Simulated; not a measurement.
# The vacancy V_As in Sr4As2O (I4/mmm) at charge +2, part 2 of 2

How does the lattice of Sr4As2O (I4/mmm) respond to V_As at charge +2, and which states lie at the filling edge? The model is a cell of 42 host atoms with 1 As taken out.

Plane-wave PAW DFT, PBEsol; relaxation and single points of a defect supercell at fixed charge in a uniform background.

So far: Set-up; Relaxation, PBEsol.

### Step 2. Relaxation, PBEsol (continued)

Level of this step: plane-wave PAW DFT, PBEsol; relaxation of all atoms of a defect supercell at fixed charge in a uniform background.

Relaxation path:

```
step  energy less that of the first step (eV)  largest force component (eV/Å)
   1                                   0.0000                          0.7184
   2                                  -0.9329                          0.6829
   3                                  -1.0204                          0.4305
   4                                  -1.1785                          0.1978
   5                                  -1.3211                          0.1852
   6                                  -1.3159                          0.4224
   7                                  -1.3912                          0.0863
   8                                  -1.4212                          0.0359
   9                                  -1.4188                          0.0907
  10                                  -1.4262                          0.0879
  11                                  -1.4310                          0.0404
  12                                  -1.4377                          0.0539
  13                                  -1.4394                          0.0841
  14                                  -1.4331                          0.0766
  15                                  -1.4428                          0.0372
  16                                  -1.4423                          0.0344
  17                                  -1.4432                          0.0239
  18                                  -1.4431                          0.0179
```

Relaxation steps 6, 9, 14, 16 were tried and not accepted.

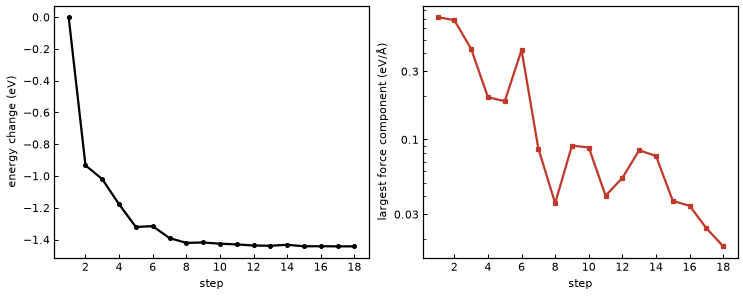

Energy and largest force along the relaxation.

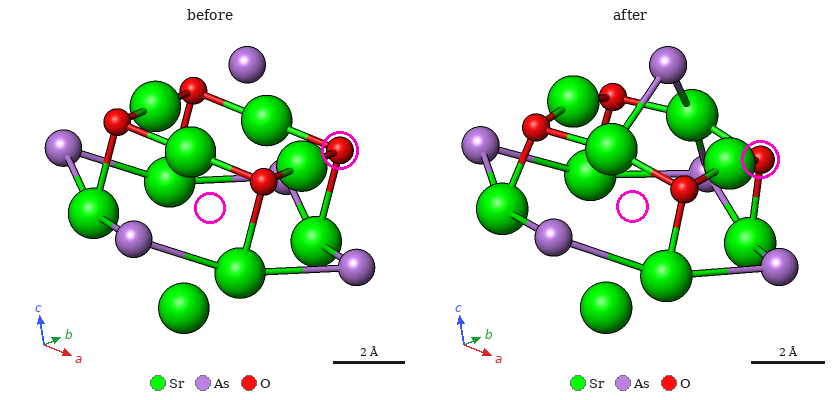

Before and after: the atoms that start within 5 Å of the centre. O41, which moves most, is ringed if it is among them. A ring with no atom in it marks the empty centre. Bonds to atoms that aren't drawn are left out.

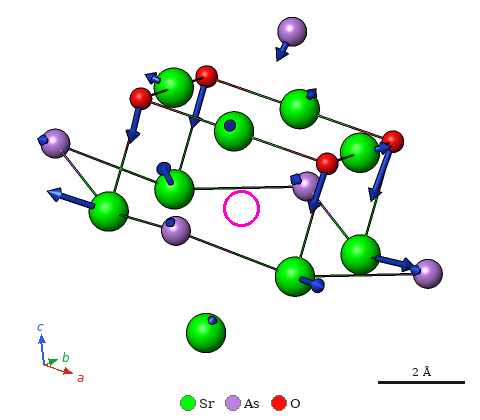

Displacements in the relaxation from the typed sites near the centre, exaggerated, the mean shift taken out; the longest in the cell stands for 0.35 Å. A ring marks the centre wherever it is empty. Bonds to atoms that aren't drawn are left out.

The atoms that moved most (Å, from the sites as typed, ahead of the random displacement, the mean shift of all atoms taken out):

| atom | dx | dy | dz | length |
| --- | --- | --- | --- | --- |
| O41 | -0.041 | 0.014 | -0.349 | 0.352 |
| Sr9 | -0.193 | 0.274 | 0.036 | 0.337 |
| Sr29 | -0.235 | -0.219 | 0.044 | 0.325 |
| Sr15 | 0.247 | 0.169 | 0.044 | 0.303 |
| Sr35 | 0.265 | -0.014 | 0.140 | 0.300 |
| O20 | -0.017 | -0.006 | -0.290 | 0.291 |
| O34 | 0.008 | 0.015 | -0.287 | 0.288 |
| Sr36 | 0.148 | -0.229 | -0.003 | 0.273 |

The largest force component ends at 0.0179 eV/Å, within the tolerance of 0.02 eV/Å. The energy fell by 1.44 eV, counted from the randomly displaced start.

The atoms nearest to the centre after the run:

```
atom  distance (Å)
 Sr8         3.032
Sr38         3.346
Sr16         3.348
Sr31         3.357
Sr37         3.375
Sr36         3.710
Sr15         3.724
Sr29         3.768
 Sr9         3.772
```

### Step 3. Levels and charges at this geometry

The relaxed structure is kept and the sampling changed to a 2×2×2 shifted mesh. This run also reports how far each state near the gap is spread, and the spin density at the nuclei.

The sampling is now a 2×2×2 shifted mesh.

The input, qp2_M1.point/input.yaml:

```yaml
crystal:
  checkpoint: "../qp2_M1.relax.run"
  host: checkpoint
total_charge: 2
basis:
  ecutwfc: 420
  xc_grid: 2
hamiltonian:
  xc: pbesol
kpoints:
  mp_grid: { grid: [2, 2, 2], shift: [0.5, 0.5, 0.5] }
magnetization:
  spin_polarized: true
  initial_magnetization: 1
  spin_locking: { lock_magnetization: hard }
scf:
  occupations: { method: fermi_dirac, width: 0.01 }
  max_iter: 80
output:
  forces: true
  eigenvalues: true
  charged_corrections:
    epsilon: [8.33, 8.33, 7.51]
    static_epsilon: [30.63, 30.63, 192.87]
    defect_position: [0.432087, 0.621391, 0.728348]
  eigenstates: { localisation: true }
  populations: true
  efg: {}
checkpoint:
  read: "../qp2_M1.relax.run"
  write: "../qp2_M1.point.run"
  compress: false
  write_wavefunctions: false
  write_every: 100000
```

Launch:

```console
> dft run input.yaml --threads 4 --pin off --max-ram 6594MiB --backend cpu --events-out ev --progress --plain --runs-dir out
```

Numbers of over 12 decimals in the logs are rounded to 6 here.

What it wrote:

```text
[...]
crystal.checkpoint: the structure is that of <dir>, a `relax` run, at its step 18: its result, under pbesol at a charge of 2 e; 41 atoms read, 0 with a starting moment; crystal.structure_sha256 for this input is
Sr: output.efg is read without spin–orbit coupling, which moves field gradients at and beside such atoms by some per cent and up to a factor of two; PAW files take it under magnetization.noncollinear and magnetization.spin_orbit
[...]
Crystal: 41 atoms, lattice volume = 1120.963 Å³
Basis set: ecut = 420 eV, 21917 PW (Γ), exchange–correlation on 144×200×120 points (8 copies of the dense FFT grid, shifted against one another)
Bands: 264, of which v1, the nominal top of the filled ones, is band 220 counted from 1 (219 counted from 0)
Symmetry: 1 space group operations
[...]
k-points: 4 of 8 (time reversal used)
[...]
Stability of the state it starts from, as read at its close in the collinear treatment: not read negative (Ritz values of 1 − χ₀K, real part plus size of imaginary part, from 1.1 to 1.5, by its mixing steps under no symmetry); [...]
Starting moments: Σ|m| = 1 μB on 41 of 41 sites; this step starts from the density that it was given
[...]
iter 1 solved again at ethr=2.09e-5 eV; its pass at ethr=3.10e-3 eV (dr2=9.18e-2 eV) is discarded
[...]
SCF iter  10: F=-140188.950939 eV  HF=-140188.950939 eV  |F-HF|=4.54e-9  |Δ(HF+E_count)|=   5.28e-8  Δρ=4.01e-7 (↑3.75e-7 ↓4.01e-7)  dr2=9.44e-9  dr2_m=4.01e-10  M=1.000 μB ∫|m|=1.012 μB  ethr=9.86e-12  ⟨swp⟩=4.5  Hψ=5392  notcnv=0
SCF 1 converged in 10 iterations: F = -140188.950939 eV  dr2 = 9.44e-9
[...]
SCF converged after 10 iterations
[...]
Magnetization: 1.0000 μB (220.0000 up, 219.0000 down)
Absolute magnetization: 1.0102 μB (∫|ρ↑−ρ↓|, with the PAW one-centre terms)
[...]
Per-site moments (μB) at R_I (Å): [(0.000370409, 1.237110), (0.000555385, 1.041494), (0.00020906, 0.987713), [... 38 left out ...]
Free energy (F): -140188.950939 eV
[...]
Internal energy: -140188.950939 eV  (E = F + TS)
E sigma→0 (E₀):  -140188.950939 eV
Fermi energy:    8.449841 (↑ 8.675016, ↓ 8.164322) eV
[...]
--- Forces (eV/Å), atoms counted from 1 ---
  atom   1  Sr    -0.10006158    -0.01846988    -0.07115366
  atom   2  Sr    -0.02733462     0.07695299     0.01386519
  [... 5 atoms left out ...]
  atom   8  Sr     0.04021915    -0.01010928     0.08404556
  atom   9  Sr     0.10348137    -0.07250482     0.03262653
  [... 5 atoms left out ...]
  atom  15  Sr    -0.11770497    -0.02582192    -0.01930668
  atom  16  Sr    -0.01910492    -0.06833420    -0.15554277
  [... 12 atoms left out ...]
  atom  29  Sr     0.09317614     0.08027965     0.00601230
  [... 1 atom left out ...]
  atom  31  Sr     0.07706022     0.02172152    -0.25384706
  [... 4 atoms left out ...]
  atom  36  Sr    -0.09887425     0.09207203    -0.05071376
  atom  37  Sr    -0.03835270     0.01584219    -0.06400571
  atom  38  Sr    -0.02512686     0.05487772    -0.17173870
  [... 2 atoms left out ...]
  atom  41  O      0.08475302    -0.05185671     0.16611173
  max |Σ_I F_I| component: 4.30e-5 eV/Å
--- PAW observables at the nuclei: V_zz in 10²¹ V/m², potentials from the cell's mean, atoms counted from 1 ---
  [... 14 lines on atoms farther from the defect left out ...]
  atom   8  Sr V_zz =    +6.623878   η = 0.1354   by run symmetry: allowed
            electrostatic potential = -5507.564765 V   contact ρ = 400386.663351 e/Å³   contact ρ_s (e/Å³): all electrons +1.319471, valence +1.313924
  atom   9  Sr V_zz =    -7.839881   η = 0.3661   by run symmetry: allowed
[...]
atom  15  Sr V_zz =    -8.572417   η = 0.3391   by run symmetry: allowed
[...]
atom  16  Sr V_zz =   -14.163416   η = 0.5534   by run symmetry: allowed
[...]
atom  29  Sr V_zz =    -8.397296   η = 0.3066   by run symmetry: allowed
[...]
atom  31  Sr V_zz =   -13.124779   η = 0.5692   by run symmetry: allowed
[...]
atom  36  Sr V_zz =    -7.684840   η = 0.2576   by run symmetry: allowed
[...]
atom  37  Sr V_zz =   -13.279011   η = 0.6539   by run symmetry: allowed
[...]
atom  38  Sr V_zz =   -12.136583   η = 0.7280   by run symmetry: allowed
[...]
atom  41  O  V_zz =    +3.057740   η = 0.2768   by run symmetry: allowed
[...]
F Makov-Payne    = n/a  (the rows are of the electrons' constant alone; dft place-levels tells what screens the charge)
[...]
--- Band table (eV; the first three rows and the last of 8) ---
[...]
[... further k-points left out ...]
--- Löwdin populations: 41 sites ---
  site symbol       q [e]    m [muB]
     0     Sr      8.5091     0.0012
     1     Sr      8.4876     0.0003
  [... 5 atoms left out ...]
     7     Sr      8.6204     0.1423
     8     Sr      8.5172     0.0320
  [... 5 atoms left out ...]
    14     Sr      8.5092     0.0325
    15     Sr      8.4734     0.0467
  [... 12 atoms left out ...]
    28     Sr      8.5106     0.0301
  [... 1 atom left out ...]
    30     Sr      8.4731     0.0464
  [... 4 atoms left out ...]
    35     Sr      8.5157     0.0364
    36     Sr      8.4688     0.0432
    37     Sr      8.4716     0.0447
  [... 2 atoms left out ...]
    40      O      7.3636     0.0037
  spilling = 0.016442 (of n_electrons = 439.000000)
```

It took 3.4 min on 4 threads of Arm Neoverse V1, shared host; peak memory 5.5 GiB; 13 min of CPU time.

Reading the cycles: dr2 is the Hartree energy of the density residual (eV), the measure of convergence; HF is the Harris–Foulkes estimate of the energy, which meets the free energy F at convergence.

Under PBEsol at a 2×2×2 shifted mesh the largest force component on this structure is 0.25 eV/Å, so it isn't at rest in these settings.

From eigenstates.tsv, first k-point; energies on the run's zero. The participation number counts the atoms that a state is spread over, of 41; bands count from 0.

```
spin  band  energy (eV)  occupation  participation  largest share on  share
down   213        7.169        1.00           15.1               As5   0.14
down   214        7.202        1.00           16.0               As6   0.13
down   215        7.291        1.00           13.7              As32   0.19
down   216        7.319        1.00           14.5              As32   0.16
down   217        7.403        1.00           15.7              As12   0.12
down   218        7.460        1.00           16.0              As18   0.14
down   219        8.883        0.00           14.3               Sr8   0.17
down   220        9.344        0.00           27.2               Sr8   0.07
down   221        9.618        0.00           22.2               Sr8   0.13
down   222        9.792        0.00           32.6               Sr8   0.07
down   223        9.869        0.00           26.1              Sr21   0.07
  up   214        7.194        1.00           16.3               As6   0.13
  up   215        7.282        1.00           13.5              As32   0.20
  up   216        7.306        1.00           14.3              As32   0.17
  up   217        7.389        1.00           16.4               As5   0.12
  up   218        7.448        1.00           16.6              As18   0.13
  up   219        8.111        1.00           14.6               Sr8   0.17
  up   220        9.238        0.00           23.7               Sr8   0.10
  up   221        9.402        0.00           15.0               Sr8   0.17
  up   222        9.707        0.00           24.5               Sr8   0.12
  up   223        9.770        0.00           27.3               Sr8   0.09
  up   224        9.861        0.00           31.5              Sr21   0.07
```

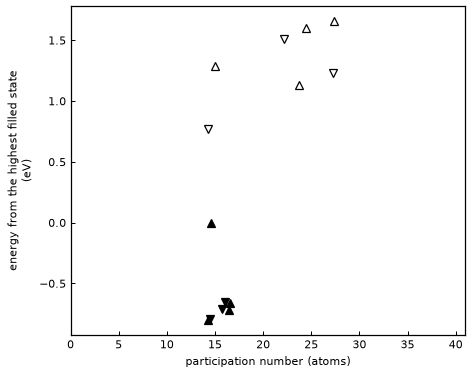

States next to the filling edge at the first k-point: energy against spread. Filled marks are occupied, open marks empty; triangles up and down are the spins.

Under PBEsol at the first k-point of a 2×2×2 shifted mesh, the highest filled state is spin up, spread over 15 of 41 atoms, and the lowest empty one, 0.77 eV above it, is spin down, spread over 14 of 41 atoms.

Löwdin populations of the atoms near the centre, and their excess over far atoms of the same element, which can also hold differences between inequivalent host sites (the log counts sites from 0):

```csv
atom,distance from the centre (Å),electrons,excess
Sr8,3.03,8.620,0.147
Sr38,3.35,8.472,-0.002
Sr16,3.35,8.473,0.000
Sr31,3.36,8.473,0.000
Sr37,3.38,8.469,-0.004
Sr36,3.71,8.516,0.042
Sr15,3.72,8.509,0.036
Sr29,3.77,8.511,0.037
```

The atoms' spheres hold 0.15 of the 1 μB, none over 0.03 μB.

Contact couplings A = (2/3) μ0 ge μB gN μN ρs / (2S h), for each element's most abundant magnetic isotope:

| atom | isotope | distance from the centre (Å) | contact spin density (e/Å³) | A (MHz) |
| --- | --- | --- | --- | --- |
| Sr8 | 87Sr | 3.03 | 1.32 | -38.0 |
| As19 | 75As | 4.97 | 0.106 | 12.1 |
| As40 | 75As | 4.27 | 0.100 | 11.4 |
| As33 | 75As | 4.92 | 0.0961 | 10.9 |
| Sr37 | 87Sr | 3.38 | 0.306 | -8.8 |
| Sr16 | 87Sr | 3.35 | 0.300 | -8.6 |
| Sr36 | 87Sr | 3.71 | 0.278 | -8.0 |
| Sr38 | 87Sr | 3.35 | 0.266 | -7.7 |
| Sr31 | 87Sr | 3.36 | 0.258 | -7.4 |
| As32 | 75As | 4.76 | 0.0639 | 7.3 |

### Step 4. Summary of results

```json
{"charge": "+2", "total moment": "1.00 μB, locked in the input", "energy gained in the first finished relaxation of this state as set up": "1.44 eV, from the randomly displaced start", "largest displacement from the ideal sites": "0.35 Å", "atoms nearest to the centre": "Sr 3.03, Sr 3.35, Sr 3.35, Sr 3.36, Sr 3.38, Sr 3.71, Sr 3.72, Sr 3.77 Å", "highest filled state at the first k-point": "spin up, spread over 15 of 41 atoms", "lowest empty state at the first k-point": "0.77 eV above it, spin down, spread over 14 of 41 atoms"}
```

At charge +2 the cell relaxes by 1.44 eV from its start (a figure that depends in part on that start) in its first finished relaxation; after the last one (PBEsol) atoms stand up to 0.35 Å from the ideal sites; at the first k-point the highest filled state is spread over 15 of 41 atoms and the lowest empty one lies 0.77 eV above it. The energy fell by 1.443 eV from the randomly displaced start; against the sites as typed, O41 ends farthest off, by 0.35 Å, once the mean shift is taken out. Atoms in the farther half of the cell moved by 0.10 Å (median): the host may distort by itself, the coarse k-points may move its atoms, or the cell is too small for the defect's strain, so these moves and energies may not be those of an isolated defect. Keep in mind: the images are only 8.8 Å apart; the static dielectric constant is over ten times the electronic one, which points to a soft mode and may be far too large; PBEsol makes the gap too small and tends to spread out bound carriers; force components of up to 0.25 eV/Å remain in a run at the final settings.

[Logs are printed without paths, hosts, clocks, repeated set-up lines and the standing remarks that a program may print on its own settings, such as how far it seeks lower states.]

[Hosts, paths, dates, database ids (printed as entryN), source tags and the programs' standing remarks are cut or masked in the printed files.]

[A defect's name tells the site on which it was built; relaxed atoms can leave that site.]

[For some hosts the program warned that the k-mesh of the response run may be too coarse for force constants and the static dielectric constant; such warnings are not shown here.]
